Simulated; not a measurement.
# BP: vibrational heat capacity

BP, cubic, space group F4̄3m (No. 216); a = 4.477 Å. The phonons behind the curve were computed with LDA by linear response on a 4 × 4 × 4 mesh of wavevectors (a plane-wave cutoff of 1034 eV and 12 × 12 × 12 k-points).

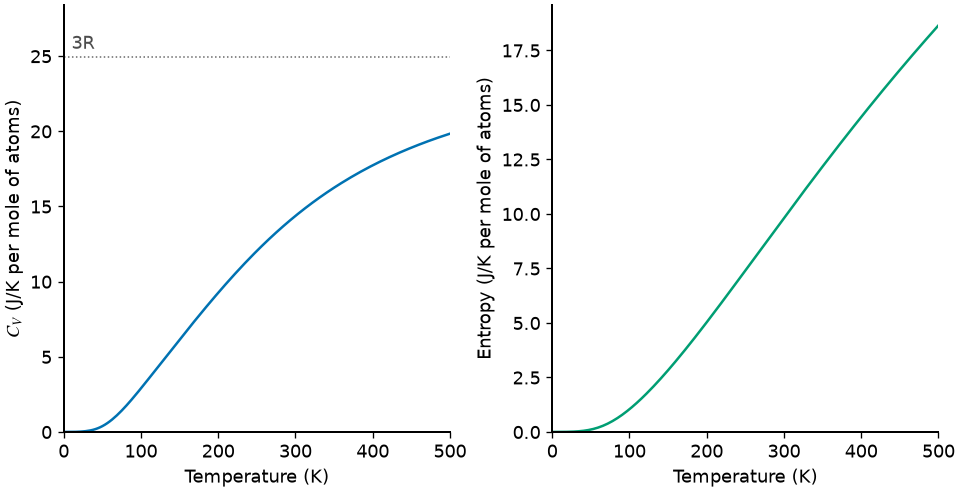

At 300 K the heat capacity is 14.4 J/K per mole of atoms, 58 % of the classical 3R = 24.9. It passes half of the classical value at 258 K. The highest phonon frequency is 835 cm⁻¹, which corresponds to 1202 K: far below that temperature the stiffest modes are hardly excited. The vibrational entropy at 300 K is 9.8 J/K per mole of atoms. All of this is harmonic, at constant volume.

Cost of the run (DFPT phonons, LDA, BP, 2 atoms, k-mesh 12×12×12, cutoff 1034 eV, q-mesh 4×4×4): 2.9 min of wall time on 4 threads of Arm Neoverse V1, shared host.
